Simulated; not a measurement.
# Rb: Eliashberg function

Rb, cubic, space group Im3̄m (No. 229), a = 5.677 Å. Computed with PBE: phonons by linear response on 6 × 6 × 6 wavevectors.

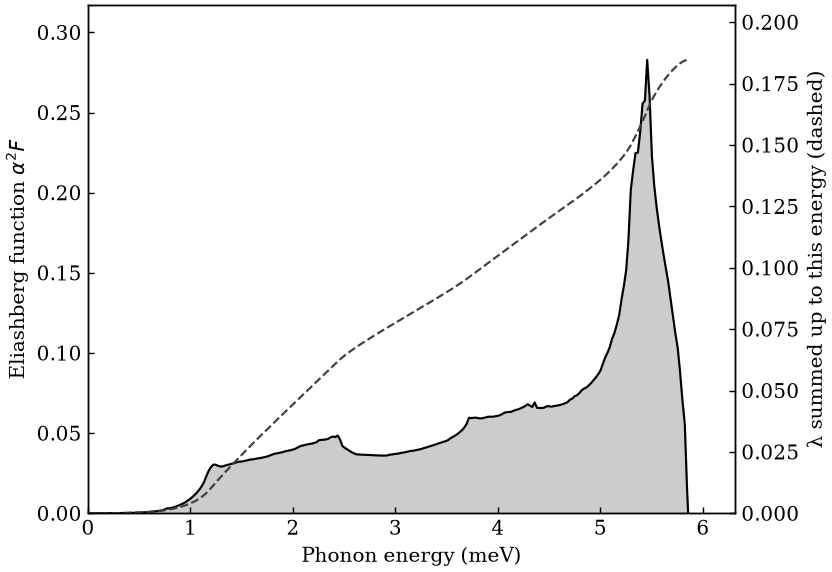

α²F counts the phonons at each energy, weighted by how strongly they scatter electrons at the Fermi level; λ is twice the integral of α²F(ω)/ω. The dashed line ends at λ = 0.18. Phonons under 3.6 meV supply half of it. The logarithmic mean of the phonon energies, weighted by the coupling, is 3.1 meV.

Measured cost: 13 min on 16 threads of Arm Neoverse N1, shared host (DFPT phonons and electron-phonon coupling, PBE, Rb, 1 atom, k-mesh 12×12×12, cutoff 544.2 eV, q-mesh 6×6×6).
